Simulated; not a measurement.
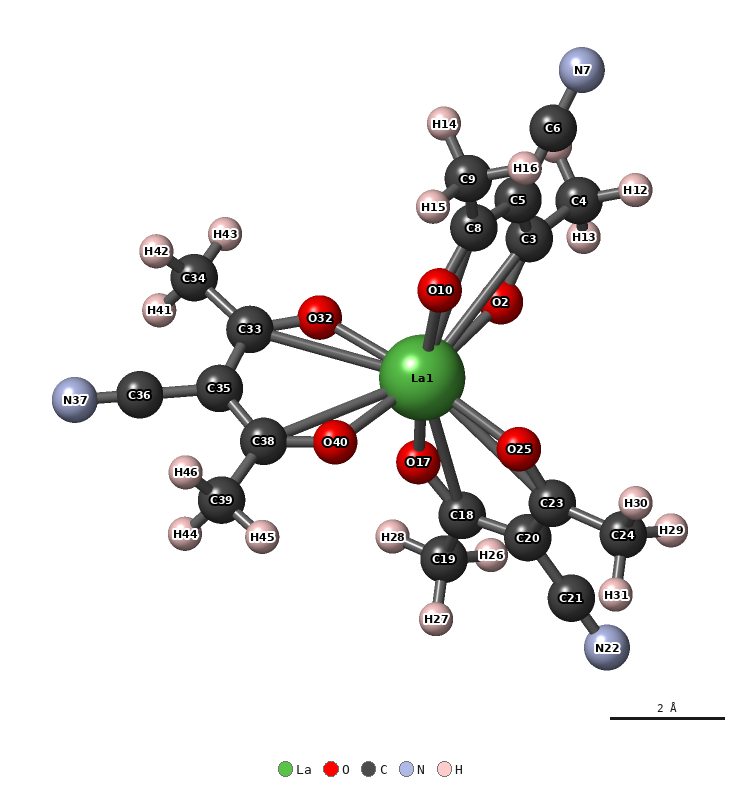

**Figure 1.** The input geometry (ball-and-stick view, seen at a tilt; atoms are numbered from 1 in the order of the input). Sticks mark near contacts.

**Geometry relaxation of C18H18LaN3O6 (part 1 of 2)**

System: C18H18LaN3O6 (La(3-CNacac)3).
Method: RKS PBE-D4/def2-SVP.

The geometry: GFN2-xTB start. Figures and captions count atoms from 1; the log counts them from 0 in places.

Output
```
Functional definition: PBE
  name "PBE"
  cite "Perdew, Burke & Ernzerhof, Phys. Rev. Lett. 77, 3865 (1996) doi:10.1103/PhysRevLett.77.3865"
  parent pbe
  parameter kappa = 0.804
  parameter beta = 0.06672455060314922
  exchange = pbe_x(kappa = kappa, mu = beta*pi^2/3)
  correlation = pbe_c(beta = beta)
these checks for a lower state are left out or cut short: stability, starts, cluster_reference, orbital_swaps, neighbouring_geometries, increment
2594 factors; integrals over basis functions are off by at most 2.2e-1 eV
mean field evaluation 1: about -36457.6306 eV, gradient 1.5e2 eV
mean field evaluation 2: about -36345.6919 eV, gradient 2.8e2 eV
mean field evaluation 4: about -36506.9479 eV, gradient 1.8e1 eV
mean field evaluation 8: about -36507.6665 eV, gradient 3.3e-1 eV
mean field evaluation 16: about -36507.6494 eV, gradient 1.5e-3 eV
mean field -36507.64940026 eV, -1341.6313696861 hartree, gradient 2.0e-6 eV, S^2 0.000000; 0 other end points of the search recorded, 0 dependent functions left out
the calculation of the forces begins
reference -36507.64951129 eV, -1341.6313737662 hartree; 103, 103 occupied and 397, 397 virtual orbitals, 2594 factors
relax step   1: F+E_penalty+E_count = -36509.40092925 eV  Δ(F+E_penalty+E_count) = +0.000e0 eV  max|allowed force component| = 2.724e0 eV/Å  Δτ_max = 0.0000 Å  (22 SCF iters, accepted)
these checks for a lower state are left out or cut short: stability, starts, cluster_reference, orbital_swaps, neighbouring_geometries, increment
2594 factors; integrals over basis functions are off by at most 2.3e-1 eV
mean field evaluation 32: about -36510.1853 eV, gradient 1.6e-6 eV
mean field -36510.18526251 eV, -1341.7245609048 hartree, gradient 1.6e-6 eV, S^2 0.000000; 0 other end points of the search recorded, 0 dependent functions left out
[... from here on the field's lines of each further geometry are left out, up to the last ...]
relax step   2: F+E_penalty+E_count = -36511.85234268 eV  Δ(F+E_penalty+E_count) = -2.451e0 eV  max|allowed force component| = 8.436e-1 eV/Å  Δτ_max = 0.1954 Å  (28 SCF iters, accepted)
relax step   3: F+E_penalty+E_count = -36512.51248385 eV  Δ(F+E_penalty+E_count) = -6.601e-1 eV  max|allowed force component| = 6.787e-1 eV/Å  Δτ_max = 0.2000 Å  (28 SCF iters, accepted)
relax step   4: F+E_penalty+E_count = -36512.62033616 eV  Δ(F+E_penalty+E_count) = -1.079e-1 eV  max|allowed force component| = 3.355e-1 eV/Å  Δτ_max = 0.0852 Å  (21 SCF iters, accepted)
relax step   5: F+E_penalty+E_count = -36512.62629893 eV  Δ(F+E_penalty+E_count) = -5.963e-3 eV  max|allowed force component| = 8.655e-2 eV/Å  Δτ_max = 0.0959 Å  (21 SCF iters, accepted)
relax step   6: F+E_penalty+E_count = -36512.64165284 eV  Δ(F+E_penalty+E_count) = -1.535e-2 eV  max|allowed force component| = 1.101e-1 eV/Å  Δτ_max = 0.0567 Å  (21 SCF iters, accepted)
relax step   7: F+E_penalty+E_count = -36512.65035360 eV  Δ(F+E_penalty+E_count) = -8.701e-3 eV  max|allowed force component| = 1.660e-2 eV/Å  Δτ_max = 0.0639 Å  (20 SCF iters, accepted)
relax step   8: F+E_penalty+E_count = -36512.66669726 eV  Δ(F+E_penalty+E_count) = -1.634e-2 eV  max|allowed force component| = 1.236e-1 eV/Å  Δτ_max = 0.1974 Å  (21 SCF iters, accepted)
relax step   9: F+E_penalty+E_count = -36512.67301415 eV  Δ(F+E_penalty+E_count) = -6.317e-3 eV  max|allowed force component| = 1.371e-1 eV/Å  Δτ_max = 0.1970 Å  (21 SCF iters, accepted)
relax step  10: F+E_penalty+E_count = -36512.68178250 eV  Δ(F+E_penalty+E_count) = -8.768e-3 eV  max|allowed force component| = 9.421e-2 eV/Å  Δτ_max = 0.0289 Å  (21 SCF iters, accepted)
relax step  11: F+E_penalty+E_count = -36512.69192097 eV  Δ(F+E_penalty+E_count) = -1.014e-2 eV  max|allowed force component| = 4.649e-2 eV/Å  Δτ_max = 0.1024 Å  (20 SCF iters, accepted)
relax step  12: F+E_penalty+E_count = -36512.69951551 eV  Δ(F+E_penalty+E_count) = -7.595e-3 eV  max|allowed force component| = 9.484e-2 eV/Å  Δτ_max = 0.1650 Å  (21 SCF iters, accepted)
relax step  13: F+E_penalty+E_count = -36512.70312265 eV  Δ(F+E_penalty+E_count) = -3.607e-3 eV  max|allowed force component| = 1.362e-1 eV/Å  Δτ_max = 0.2000 Å  (21 SCF iters, accepted)
relax step  14: F+E_penalty+E_count = -36512.70560904 eV  Δ(F+E_penalty+E_count) = -2.486e-3 eV  max|allowed force component| = 9.299e-2 eV/Å  Δτ_max = 0.0102 Å  (17 SCF iters, accepted)
relax step  15: F+E_penalty+E_count = -36512.70851185 eV  Δ(F+E_penalty+E_count) = -2.903e-3 eV  max|allowed force component| = 3.798e-2 eV/Å  Δτ_max = 0.0902 Å  (21 SCF iters, accepted)
relax step  16: F+E_penalty+E_count = -36512.71050818 eV  Δ(F+E_penalty+E_count) = -1.996e-3 eV  max|allowed force component| = 2.721e-2 eV/Å  Δτ_max = 0.1420 Å  (20 SCF iters, accepted)
relax step  17: F+E_penalty+E_count = -36512.71088325 eV  Δ(F+E_penalty+E_count) = -3.751e-4 eV  max|allowed force component| = 6.426e-2 eV/Å  Δτ_max = 0.1089 Å  (21 SCF iters, accepted)
relax step  18: F+E_penalty+E_count = -36512.71175646 eV  Δ(F+E_penalty+E_count) = -8.732e-4 eV  max|allowed force component| = 4.758e-2 eV/Å  Δτ_max = 0.0350 Å  (22 SCF iters, accepted)
relax step  19: F+E_penalty+E_count = -36512.71225486 eV  Δ(F+E_penalty+E_count) = -4.984e-4 eV  max|allowed force component| = 3.014e-2 eV/Å  Δτ_max = 0.0153 Å  (23 SCF iters, accepted)
relax step  20: F+E_penalty+E_count = -36512.71282067 eV  Δ(F+E_penalty+E_count) = -5.658e-4 eV  max|allowed force component| = 1.720e-2 eV/Å  Δτ_max = 0.0624 Å  (21 SCF iters, accepted)
the calculation of the forces begins
reference -36511.11738995 eV, -1341.7588159566 hartree; 103, 103 occupied and 397, 397 virtual orbitals, 2594 factors
relax step  21: F+E_penalty+E_count = -36512.71163746 eV  Δ(F+E_penalty+E_count) = +1.183e-3 eV  max|allowed force component| = 5.114e-2 eV/Å  Δτ_max = 0.1959 Å  (21 SCF iters, rejected (line search))
these checks for a lower state are left out or cut short: stability, starts, cluster_reference, orbital_swaps, neighbouring_geometries, increment
2594 factors; integrals over basis functions are off by at most 2.4e-1 eV
mean field -36511.11733535 eV, -1341.7588139501 hartree, gradient 1.6e-6 eV, S^2 0.000000; 0 other end points of the search recorded, 0 dependent functions left out
the calculation of the forces begins
reference -36511.11744897 eV, -1341.7588181254 hartree; 103, 103 occupied and 397, 397 virtual orbitals, 2594 factors
relax step  22: F+E_penalty+E_count = -36512.71337095 eV  Δ(F+E_penalty+E_count) = -5.503e-4 eV  max|allowed force component| = 8.668e-3 eV/Å  Δτ_max = 0.0955 Å  (21 SCF iters, accepted)
```

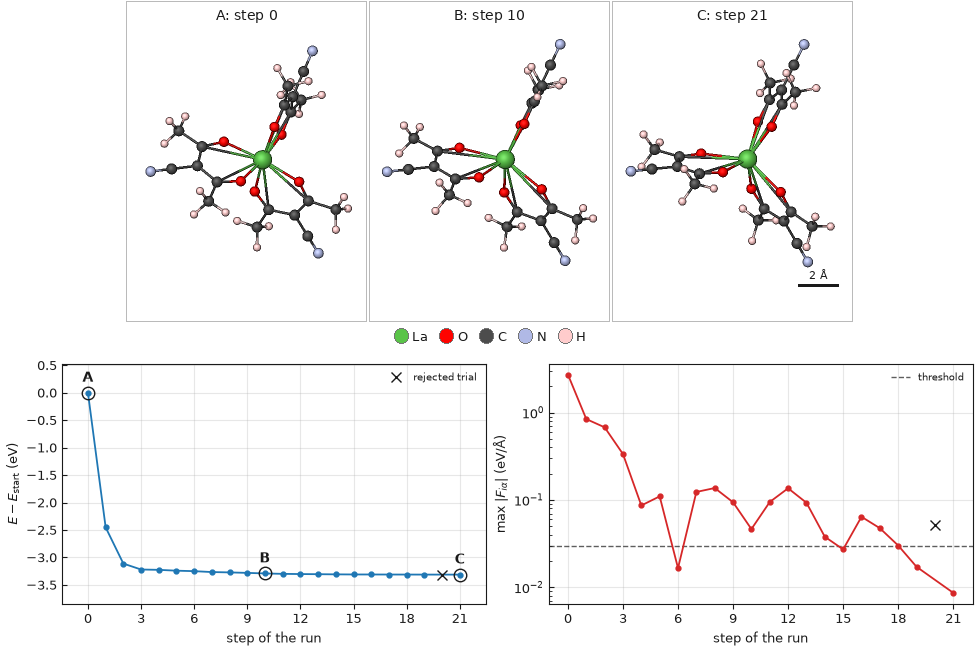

**Figure 2.** Frames of the relaxation (ball-and-stick view, seen at a tilt) above the curves, on which the letters mark them (the first geometry is step 0 here and step 1 in the log).

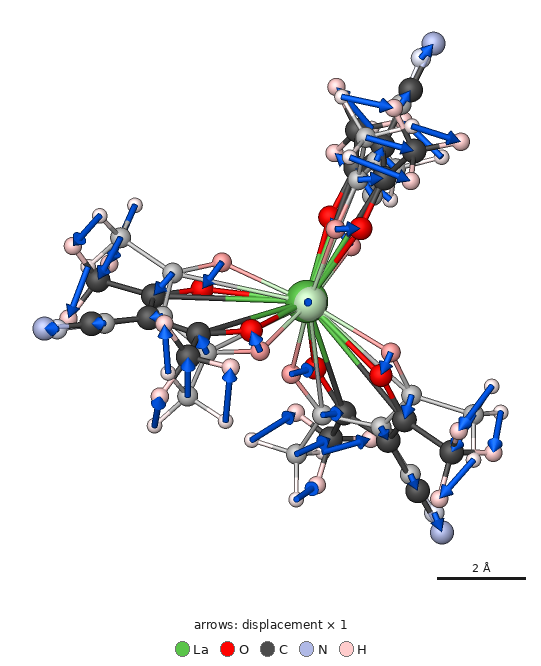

**Figure 3.** Start (faint) and end (solid) with the displacements as blue arrows, at true length (ball-and-stick view, seen at a tilt). The two geometries are laid on each other by the best rigid fit. The largest move after the best rigid fit is that of H13, 1.66 Å. By element the largest moves are H 1.66 Å, C 1.23 Å, O 0.83 Å, N 0.48 Å, La 0.16 Å. Among the contacts that change: La1–C18 3.184 → 3.501 Å, La1–C3 3.186 → 3.500 Å, La1–O10 2.189 → 2.425 Å, C21–N22 1.149 → 1.177 Å. Among the angles that change: La1–O10–C8 133.1° → 140.4°, La1–C8–O10 30.2° → 26.2°, La1–C8–C9 148.1° → 144.2°. After 21 geometry steps the energy has fallen by 3.312 eV. Largest force component: 2.7 eV/Å at the start, 0.0087 eV/Å at the end. The line search rejected the trial step at point 20 (counted from 0) and went back. (Atoms are counted from 1 in the order of the input.)

```
Total energy: -36512.71348457 eV, -1341.8174713519 hartree
Atom 0 at    -0.002663    -0.000968     0.004457 Å, force    -0.001594    -0.001844    -0.003069 eV/Å
Atom 1 at     0.470174    -0.492636     2.331592 Å, force    -0.002481     0.000056    -0.000643 eV/Å
Atom 2 at     1.408838    -0.388722     3.184082 Å, force     0.006886    -0.001215     0.002540 eV/Å
Atom 3 at     1.149734    -0.884217     4.585455 Å, force     0.000735     0.003637    -0.002991 eV/Å
Atom 4 at     2.694019     0.176658     2.872815 Å, force    -0.005076    -0.003511     0.000424 eV/Å
Atom 5 at     3.670454     0.241390     3.911526 Å, force     0.006103     0.008210    -0.001792 eV/Å
Atom 6 at     4.477059     0.297224     4.766642 Å, force    -0.004486    -0.004403    -0.000773 eV/Å
Atom 7 at     3.050830     0.680672     1.573939 Å, force     0.005259     0.000863     0.001016 eV/Å
Atom 8 at     4.432461     1.250258     1.366494 Å, force    -0.004884     0.001236     0.002256 eV/Å
Atom 9 at     2.255260     0.670031     0.581184 Å, force    -0.001194    -0.001008     0.004069 eV/Å
Atom 10 at     1.880896    -1.671159     4.862971 Å, force    -0.002937     0.005367    -0.000842 eV/Å
Atom 11 at     1.287236    -0.065428     5.321466 Å, force    -0.000729    -0.007468    -0.004591 eV/Å
Atom 12 at     0.122689    -1.284502     4.655075 Å, force     0.005988     0.003180    -0.001616 eV/Å
Atom 13 at     5.207662     0.492582     1.602580 Å, force    -0.002476     0.005057     0.000566 eV/Å
Atom 14 at     4.542647     1.588486     0.320857 Å, force    -0.002076    -0.002361     0.006493 eV/Å
Atom 15 at     4.612601     2.098674     2.058438 Å, force     0.001208    -0.007328    -0.004123 eV/Å
Atom 16 at    -2.332341     0.465400     0.491592 Å, force    -0.000337    -0.003545    -0.001820 eV/Å
Atom 17 at    -3.187710     1.401127     0.385070 Å, force     0.001028     0.008668     0.006547 eV/Å
Atom 18 at    -4.589932     1.136967     0.875337 Å, force     0.001183    -0.000690    -0.005103 eV/Å
Atom 19 at    -2.878361     2.688207    -0.177135 Å, force    -0.001188    -0.004962     0.004400 eV/Å
Atom 20 at    -3.920038     3.661256    -0.244911 Å, force     0.001480     0.004822    -0.007580 eV/Å
Atom 21 at    -4.777957     4.464701    -0.303115 Å, force     0.000712    -0.003431     0.004145 eV/Å
Atom 22 at    -1.578308     3.050301    -0.674101 Å, force    -0.001108     0.002741    -0.007872 eV/Å
Atom 23 at    -1.372657     4.433636    -1.240260 Å, force    -0.002461    -0.004522     0.001503 eV/Å
Atom 24 at    -0.583125     2.257766    -0.660698 Å, force    -0.002670    -0.000385     0.002575 eV/Å
Atom 25 at    -4.870489     1.863531     1.665511 Å, force     0.001254    -0.003134    -0.005679 eV/Å
Atom 26 at    -5.324204     1.277721     0.055556 Å, force     0.004366    -0.001180     0.008149 eV/Å
Atom 27 at    -4.658795     0.107772     1.270321 Å, force     0.001704     0.007423    -0.003732 eV/Å
Atom 28 at    -1.611200     5.206478    -0.480904 Å, force    -0.000615    -0.002268    -0.005317 eV/Å
Atom 29 at    -0.326673     4.546619    -1.576381 Å, force    -0.005403    -0.001835     0.002170 eV/Å
Atom 30 at    -2.063605     4.614806    -2.089249 Å, force     0.004028     0.000590     0.007703 eV/Å
Atom 31 at    -0.486761    -2.329301    -0.471693 Å, force    -0.002618     0.000719     0.001685 eV/Å
Atom 32 at    -0.380062    -3.180467    -1.411262 Å, force     0.007289    -0.002857    -0.001229 eV/Å
Atom 33 at    -0.869197    -4.584205    -1.153024 Å, force     0.000915     0.002914    -0.001792 eV/Å
Atom 34 at     0.184087    -2.865809    -2.696145 Å, force    -0.003726    -0.001311     0.004118 eV/Å
Atom 35 at     0.252743    -3.903225    -3.673698 Å, force     0.007542     0.001701    -0.004550 eV/Å
Atom 36 at     0.311662    -4.757561    -4.480904 Å, force    -0.004163     0.000779     0.003653 eV/Å
Atom 37 at     0.682621    -1.564538    -3.051641 Å, force    -0.006459     0.004136    -0.007909 eV/Å
Atom 38 at     1.249376    -1.352651    -4.433780 Å, force     0.003299    -0.003183     0.006216 eV/Å
Atom 39 at     0.667924    -0.572649    -2.255013 Å, force     0.001224    -0.003861     0.002359 eV/Å
Atom 40 at    -1.656592    -4.863756    -1.882920 Å, force     0.004831     0.000350     0.002881 eV/Å
Atom 41 at    -0.047830    -5.316788    -1.293432 Å, force    -0.007477     0.005236     0.000777 eV/Å
Atom 42 at    -1.267091    -4.656914    -0.125252 Å, force     0.003044     0.001859    -0.006511 eV/Å
Atom 43 at     0.490853    -1.588894    -5.208128 Å, force     0.004868    -0.000792     0.003036 eV/Å
Atom 44 at     1.584581    -0.305876    -4.542318 Å, force    -0.002093    -0.006316     0.002203 eV/Å
Atom 45 at     2.099204    -2.041997    -4.617018 Å, force    -0.006694     0.003865    -0.001951 eV/Å
Dipole moment:    -0.003385    -0.001849     0.005546 e Å
Checks for a lower state left out: stability, starts, cluster_reference, orbital_swaps, neighbouring_geometries, increment
```

Timing: the PBE-D4/def2-SVP relaxation behind this (46 atoms in its input) took 95 s on one NVIDIA H100 GPU, with 2 threads of AMD EPYC 7R13. Command: `dft run in.yaml --threads 2 --pin off --events-out ev --progress --plain --max-ram 32768MiB --backend cuda --devices 0, --max-vram 18GiB`. The host and GPU were shared, so the time is rough. The program was a development build.
